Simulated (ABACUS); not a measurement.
## Ba: band-structure run

- system: Ba (Im-3m, 1 atom in the cell)
- method: Kohn-Sham DFT of a periodic cell, PBE, GBRV ultrasoft 1.5 PBE, no spin polarisation (ABACUS 3.10.1)

The structure derives from an entry of the Crystallography Open Database. It belongs to a series of runs on one base structure; here: bands on the converged density.

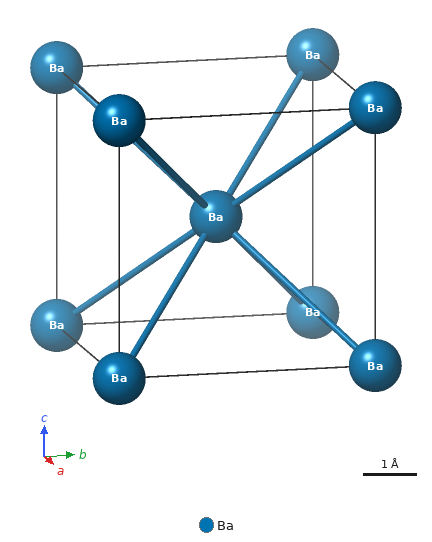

The input geometry (ball-and-stick view of the cell 2 times as large as that of the calculation, set on its symmetry axes, seen slightly off an axis).

## Input
```
INPUT_PARAMETERS
suffix              Ba
calculation         nscf
basis_type          pw
pseudo_dir          ./
symmetry            -1
dft_functional      pbe
ecutwfc             40.0
pseudo_rcut         10
nspin               1
nbands              15
ks_solver           dav
smearing_method     fd
smearing_sigma      0.00367493
scf_thr             1e-08
scf_nmax            100
mixing_type         broyden
mixing_beta         0.7
ecutrho             320.0
init_chg            file
pw_diag_thr         1e-07
out_band            1
kpar                4
```

## File STRU
```
ATOMIC_SPECIES
Ba 137.3270 ba_pbe_v1.uspp.F.UPF

LATTICE_CONSTANT
1.8897261246

LATTICE_VECTORS
-2.5065000000 2.5065000000 2.5065000000
2.5065000000 -2.5065000000 2.5065000000
2.5065000000 2.5065000000 -2.5065000000

ATOMIC_POSITIONS
Direct

Ba
0.0
1
0.0000000000 0.0000000000 0.0000000000 1 1 1
```

## File KPT
```
K_POINTS
8
Line
0.00000000 0.00000000 0.00000000 10 // G
0.50000000 -0.50000000 0.50000000 10 // H
0.00000000 0.00000000 0.50000000 10 // N
0.00000000 0.00000000 0.00000000 10 // G
0.25000000 0.25000000 0.25000000 10 // P
0.50000000 -0.50000000 0.50000000 1 // H
0.25000000 0.25000000 0.25000000 10 // P
0.00000000 0.00000000 0.50000000 1 // N
```

Run on 4 threads of Intel Xeon (Sapphire Rapids), 16 GiB of memory available, shared host.

Command:
```bash
OMP_NUM_THREADS=1 mpirun -np 4 abacus > log
```

## Log
```
ABACUS v3.10.1

               Atomic-orbital Based Ab-initio Computation at UStc

 ------------------------------------------------------------------------------------

 READING GENERAL INFORMATION
                           global_out_dir = OUT.Ba/
                           global_in_card = INPUT
                               pseudo_dir = ./
                              orbital_dir =
                                    DSIZE = 4
                                    GSIZE = 1

 READING UNITCELL INFORMATION
                                    ntype = 1
                  lattice constant (Bohr) = 1.88973
              lattice constant (Angstrom) = 1

 READING ATOM TYPE 1
                               atom label = Ba
                      L=0, number of zeta = 1
                      L=1, number of zeta = 1
                      L=2, number of zeta = 1
             number of atom for this type = 1

                        TOTAL ATOM NUMBER = 1
DIRECT COORDINATES
    atom                   x                   y                   z     mag                  vx                  vy                  vz
taud_Ba1            0.0000000000        0.0000000000        0.0000000000  0.0000        0.0000000000        0.0000000000        0.0000000000

                          Volume (Bohr^3) = 425.069
                             Volume (A^3) = 62.9887

 Lattice vectors: (Cartesian coordinate: in unit of a_0)
              -2.5065             +2.5065             +2.5065
              +2.5065             -2.5065             +2.5065
              +2.5065             +2.5065             -2.5065
 Reciprocal vectors: (Cartesian coordinate: in unit of 2 pi/a_0)
                   +0           +0.199481           +0.199481
            +0.199481                  +0           +0.199481
            +0.199481           +0.199481                  +0
 The esolver type has been set to : ksdft_pw

                PAO radial cut off (Bohr) = 10

 Read in pseudopotential file is ba_pbe_v1.uspp.F.UPF
                     pseudopotential type = US
          exchange-correlation functional = PBE
                 nonlocal core correction = 1
                        valence electrons = 10
                                     lmax = 3
                           number of zeta = 5
                     number of projectors = 7
                           L of projector = 0
                           L of projector = 0
                           L of projector = 1
                           L of projector = 1
                           L of projector = 2
                           L of projector = 2
                           L of projector = 3
     initial pseudo atomic orbital number = 13

 SETUP THE ELECTRONS NUMBER
            electron number of element Ba = 10
      total electron number of element Ba = 10
            AUTOSET number of electrons:  = 10
                           occupied bands = 5
                                   NBANDS = 15
                                   NLOCAL = 9

%%%%%%%%%%%%%%%%%%%%%%%%%%%%%%%%%%%%%%%%%%%%%%%%%%%%%%%%%%%%%%%%%%%%%%%%%%%%%%%%%%%%%%%%%%%%%%%%%%%%%%%%%%
 Warning: the number of valence electrons in pseudopotential > 2 for Ba: [Xe] 6s2
 Pseudopotentials with additional electrons can yield (more) accurate outcomes, but may be less efficient.
 If you're confident that your chosen pseudopotential is appropriate, you can safely ignore this warning.
%%%%%%%%%%%%%%%%%%%%%%%%%%%%%%%%%%%%%%%%%%%%%%%%%%%%%%%%%%%%%%%%%%%%%%%%%%%%%%%%%%%%%%%%%%%%%%%%%%%%%%%%%%

 SETUP THE PLANE WAVE BASIS
 energy cutoff for charge/potential (unit:Ry) = 160
            fft grid for charge/potential = [ 36, 36, 36 ]
                        fft grid division = [ 1, 1, 1 ]
        big fft grid for charge/potential = [ 48, 48, 48 ]
                                     nbxx = 110592
                                     nrxx = 46656

 SETUP PLANE WAVES FOR CHARGE/POTENTIAL
                    number of plane waves = 14579
                         number of sticks = 809

 PARALLEL PW FOR CHARGE/POTENTIAL
     PROC   COLUMNS(POT)             PW
        1            809          14579
 --------------- sum -------------------
        1            809          14579
                            number of |g| = 169
                                  max |g| = 14.405
                                  min |g| = 0

 energy cutoff for dense charge/potential (unit:Ry) = 320
      fft grid for dense charge/potential = [ 48, 48, 48 ]
                                     nrxx = 110592

 SETUP PLANE WAVES FOR dense CHARGE/POTENTIAL
                    number of plane waves = 41091
                         number of sticks = 1621

 PARALLEL PW FOR dense CHARGE/POTENTIAL
     PROC   COLUMNS(POT)             PW
        1           1621          41091
 --------------- sum -------------------
        1           1621          41091
                            number of |g| = 336
                                  max |g| = 28.8896
                                  min |g| = 0

----------- Double Check Mixing Parameters Begin ------------
mixing_type: broyden
mixing_beta: 0.7
mixing_gg0: 1
mixing_gg0_min: 0.1
mixing_ndim: 8
----------- Double Check Mixing Parameters End ------------

 SETUP K-POINTS
                                    nspin = 1
                                   nkstot = 62
K-POINTS DIRECT COORDINATES
 KPOINTS    DIRECT_X    DIRECT_Y    DIRECT_Z  WEIGHT
       1  0.00000000  0.00000000  0.00000000  1.0000
       2  0.05000000 -0.05000000  0.05000000  1.0000
       3  0.10000000 -0.10000000  0.10000000  1.0000
       4  0.15000000 -0.15000000  0.15000000  1.0000
       5  0.20000000 -0.20000000  0.20000000  1.0000
       6  0.25000000 -0.25000000  0.25000000  1.0000
       7  0.30000000 -0.30000000  0.30000000  1.0000
       8  0.35000000 -0.35000000  0.35000000  1.0000
       9  0.40000000 -0.40000000  0.40000000  1.0000
      10  0.45000000 -0.45000000  0.45000000  1.0000
      11  0.50000000 -0.50000000  0.50000000  1.0000
      12  0.45000000 -0.45000000  0.50000000  1.0000
      13  0.40000000 -0.40000000  0.50000000  1.0000
      14  0.35000000 -0.35000000  0.50000000  1.0000
      15  0.30000000 -0.30000000  0.50000000  1.0000
      16  0.25000000 -0.25000000  0.50000000  1.0000
      17  0.20000000 -0.20000000  0.50000000  1.0000
      18  0.15000000 -0.15000000  0.50000000  1.0000
      19  0.10000000 -0.10000000  0.50000000  1.0000
      20  0.05000000 -0.05000000  0.50000000  1.0000
      21  0.00000000  0.00000000  0.50000000  1.0000
      22  0.00000000  0.00000000  0.45000000  1.0000
      23  0.00000000  0.00000000  0.40000000  1.0000
      24  0.00000000  0.00000000  0.35000000  1.0000
      25  0.00000000  0.00000000  0.30000000  1.0000
      26  0.00000000  0.00000000  0.25000000  1.0000
      27  0.00000000  0.00000000  0.20000000  1.0000
      28  0.00000000  0.00000000  0.15000000  1.0000
      29  0.00000000  0.00000000  0.10000000  1.0000
      30  0.00000000  0.00000000  0.05000000  1.0000
[... 32 further k points ...]

           k-point number in this process = 16
       minimum distributed K point number = 15

[... K-POINTS CARTESIAN COORDINATES: 16 rows ...]

[... K-POINTS DIRECT COORDINATES: 16 rows ...]

 SETUP PLANE WAVES FOR WAVE FUNCTIONS
     energy cutoff for wavefunc (unit:Ry) = 40
              fft grid for wave functions = [ 36, 36, 36 ]
                    number of plane waves = 2491
                         number of sticks = 249

 PARALLEL PW FOR WAVE FUNCTIONS
     PROC   COLUMNS(POT)             PW
        1            249           2491
 --------------- sum -------------------
        1            249           2491

 SETUP NONLOCAL PSEUDOPOTENTIALS IN PLANE WAVE BASIS
 Ba non-local projectors:
 projector 1 L=0
 projector 2 L=0
 projector 3 L=1
 projector 4 L=1
 projector 5 L=2
 projector 6 L=2
 projector 7 L=3
      TOTAL NUMBER OF NONLOCAL PROJECTORS = 25

 Init Non-Local PseudoPotential table :
 Init Non-Local-Pseudopotential done.

                                     npwx = 1865

 Make real space PAO into reciprocal space.
       max mesh points in Pseudopotential = 729
     dq(describe PAO in reciprocal space) = 0.01
                                    max q = 763

 number of pseudo atomic orbitals for Ba is 5
WARNING: norm of atomic wavefunction # 3 of atomic type Ba is 0.997957, renormalized
WARNING: norm of atomic wavefunction # 4 of atomic type Ba is 0.996243, renormalized
WARNING: norm of atomic wavefunction # 5 of atomic type Ba is 0.96131, renormalized

 -------------------------------------------
 NONSELF-CONSISTENT
 -------------------------------------------
                                 init_chg = file
 try to read charge from file
 Read in the charge density: OUT.Ba//Ba-CHARGE-DENSITY.restart

 PW ALGORITHM --------------- ION=   1  ELEC=   1--------------------------------
 k(1/62) Iter steps (avg)=18 threshold=1e-07
 k(2/62) Iter steps (avg)=13 threshold=1e-07
 k(3/62) Iter steps (avg)=22 threshold=1e-07
 k(4/62) Iter steps (avg)=17 threshold=1e-07
 k(5/62) Iter steps (avg)=17 threshold=1e-07
 k(6/62) Iter steps (avg)=19 threshold=1e-07
 k(7/62) Iter steps (avg)=19 threshold=1e-07
 k(8/62) Iter steps (avg)=21 threshold=1e-07
 k(9/62) Iter steps (avg)=19 threshold=1e-07
 k(10/62) Iter steps (avg)=20 threshold=1e-07
 k(11/62) Iter steps (avg)=17 threshold=1e-07
 k(12/62) Iter steps (avg)=31 threshold=1e-07
 k(13/62) Iter steps (avg)=25 threshold=1e-07
 k(14/62) Iter steps (avg)=17 threshold=1e-07
 k(15/62) Iter steps (avg)=16 threshold=1e-07
 k(16/62) Iter steps (avg)=30 threshold=1e-07
[... levels at 16 k points of this process ...]

 Density error is 0.00000000000
                          Error Threshold = 1.00000000000e-07
----------------------------------------------------------
     Energy           Rydberg                 eV
----------------------------------------------------------
 E_KohnSham     -70.3059844618       -956.5619921804
 E_KS(sigma->0) -70.3057162809       -956.5583433917
 E_Harris       -70.3059844618       -956.5619921804
 E_band         -6.2265869486        -84.7170615930
 E_one_elec     -12.8444259263       -174.7573801372
 E_Hartree      8.5617364499         116.4884004930
 E_xc           -27.6066523666       -375.6077748907
 E_Ewald        -38.4161062570       -522.6779400682
 E_entropy(-TS) -0.0005363618        -0.0072975773
 E_descf        0.0000000000         0.0000000000
 E_exx          0.0000000000         0.0000000000
 E_Fermi        0.4357936245         5.9292764454
----------------------------------------------------------

 charge density convergence is achieved
 final etot is -956.56199218 eV
 EFERMI = 5.9292764454 eV

 STATE ENERGY(eV) AND OCCUPATIONS    NSPIN == 1
 1/16 kpoint (Cartesian) = 0.0000 0.0000 0.0000 (1865 pws)
       1       -22.9842      0.0322581
       2       -7.93125      0.0322581
       3       -7.93125      0.0322581
       4       -7.93125      0.0322581
       5        3.15754      0.0322581
       6        7.74215    5.78374e-18
       7        7.74215    5.78374e-18
       8        7.74215    5.78374e-18
       9        9.13953    4.21436e-30
      10        9.13953    4.21435e-30
      11        11.0142    2.19388e-46
      12        11.0142    2.19388e-46
      13        11.0142    2.19387e-46
      14        12.9143    6.87624e-63
      15        12.9143    6.87623e-63

 2/16 kpoint (Cartesian) = 0.0000 0.019948 0.0000 (1829 pws)
       1       -22.9821      0.0322581
       2       -7.94788      0.0322581
       3       -7.93865      0.0322581
       4       -7.93865      0.0322581
       5        3.25166      0.0322581
       6        7.70587    1.19488e-17
       7        7.70587    1.19488e-17
       8        7.78538    2.43625e-18
       9        8.88056    7.48337e-28
      10        9.20488    1.14057e-30
      11        11.1333    2.02799e-47
      12        11.1333    2.02798e-47
      13        11.2372    2.53850e-48
      14        12.8278    3.88336e-62
      15        12.9195    6.19649e-63

 3/16 kpoint (Cartesian) = 0.0000 0.039896 0.0000 (1825 pws)
       1       -22.9761      0.0322581
       2       -7.99353      0.0322581
       3       -7.96034      0.0322581
       4       -7.96034      0.0322581
       5        3.52372      0.0322581
       6        7.62976    5.47586e-17
       7        7.62976    5.47585e-17
       8        7.91406    1.85793e-19
       9        8.33197    4.35626e-23
      10        9.38911    2.86352e-32
      11        11.4448    3.99747e-50
      12        11.4448    3.99747e-50
      13        11.6751    3.99302e-52
      14        12.5424    1.16820e-59
      15        12.9336    4.67385e-63

 4/16 kpoint (Cartesian) = 0.0000 0.059844 0.0000 (1825 pws)
       1       -22.9670      0.0322581
       2       -8.05630      0.0322581
       3       -7.99451      0.0322581
       4       -7.99451      0.0322581
       5        3.94376      0.0322581
       6        7.57826    1.53382e-16
       7        7.57826    1.53382e-16
       8        7.72276    8.52406e-18
       9        8.12506    2.73077e-21
      10        9.63689    2.01692e-34
      11        11.8485    1.24507e-53
      12        11.8485    1.24507e-53
      13        12.0538    2.04896e-55
      14        12.0988    8.32646e-56
      15        12.9518    3.24720e-63

 5/16 kpoint (Cartesian) = 0.0000 0.079793 0.0000 (1797 pws)
       1       -22.9558      0.0322581
       2       -8.12193      0.0322581
       3       -8.03805      0.0322581
       4       -8.03805      0.0322581
       5        4.46243      0.0322581
       6        7.13909    1.00069e-12
       7        7.60408    9.15177e-17
       8        7.60408    9.15177e-17
       9        8.41281    8.64885e-24
      10        9.75421    1.93065e-35
      11        11.6169    1.27697e-51
      12        12.2461    4.38124e-57
      13        12.2461    4.38124e-57
      14        12.4378    9.47512e-59
      15        12.9647    2.51059e-63

 6/16 kpoint (Cartesian) = 0.0000 0.099741 0.0000 (1794 pws)
       1       -22.9439      0.0322581
       2       -8.17824      0.0322581
       3       -8.08703      0.0322581
       4       -8.08703      0.0322581
       5        5.00368      0.0322581
       6        6.61694    3.43276e-08
       7        7.73834    6.24127e-18
       8        7.73834    6.24127e-18
       9        8.76860    7.02365e-27
      10        9.46198    6.66760e-33
      11        11.6934    2.76917e-52
      12        12.5727    6.37239e-60
      13        12.5727    6.37238e-60
      14        12.6864    6.56556e-61
      15        12.9529    3.17860e-63

[... levels at 10 further k points ...]

 --------------------------------------------
 !FINAL_ETOT_IS -956.5619921804144 eV
 --------------------------------------------

 Output bands in file: OUT.Ba/BANDS_1.dat
```

## Standard output
```
ABACUS v3.10.1

               Atomic-orbital Based Ab-initio Computation at UStc

192

%%%%%%%%%%%%%%%%%%%%%%%%%%%%%%%%%%%%%%%%%%%%%%%%%%%%%%%%%%%%%%%%%%%%%%%%%%%%%%%%%%%%%%%%%%%%%%%%%%%%%%%%%
 Warning: the number of valence electrons in pseudopotential > 2 for Ba: [Xe] 6s2
 Pseudopotentials with additional electrons can yield (more) accurate outcomes, but may be less efficient.
 If you're confident that your chosen pseudopotential is appropriate, you can safely ignore this warning.
%%%%%%%%%%%%%%%%%%%%%%%%%%%%%%%%%%%%%%%%%%%%%%%%%%%%%%%%%%%%%%%%%%%%%%%%%%%%%%%%%%%%%%%%%%%%%%%%%%%%%%%%%

 UNIFORM GRID DIM        : 36 * 36 * 36
 UNIFORM GRID DIM(BIG)   : 48 * 48 * 48
 UNIFORM GRID DIM(DENSE) : 48 * 48 * 48
 ---------------------------------------------------------
 ---------------------------------------------------------
 SPIN    KPOINTS         PROCESSORS  THREADS
 1       62              4           4
 ---------------------------------------------------------
 Use plane wave basis
 ---------------------------------------------------------
 ELEMENT NATOM       XC
 Ba      1
 ---------------------------------------------------------
 Initial plane wave basis and FFT box
 ---------------------------------------------------------
 -------------------------------------------
 NONSELF-CONSISTENT :
 -------------------------------------------
 START CHARGE      : file
 ITER       ETOT/eV          EDIFF/eV         DRHO     TIME/s
 DA1     -9.56561992e+02   0.00000000e+00   0.0000e+00   2.78
```

## Key numbers

| quantity | value |
| --- | --- |
| outcome | converged |
| space group (tolerance 0.01 Å) | Im-3m (229) |
| electrons treated | 10 |
| Fermi energy of the self-consistent step | 5.929 eV |
| wall time | 6 s (CPU time 24 s) |
| peak memory | 1.2 GiB |
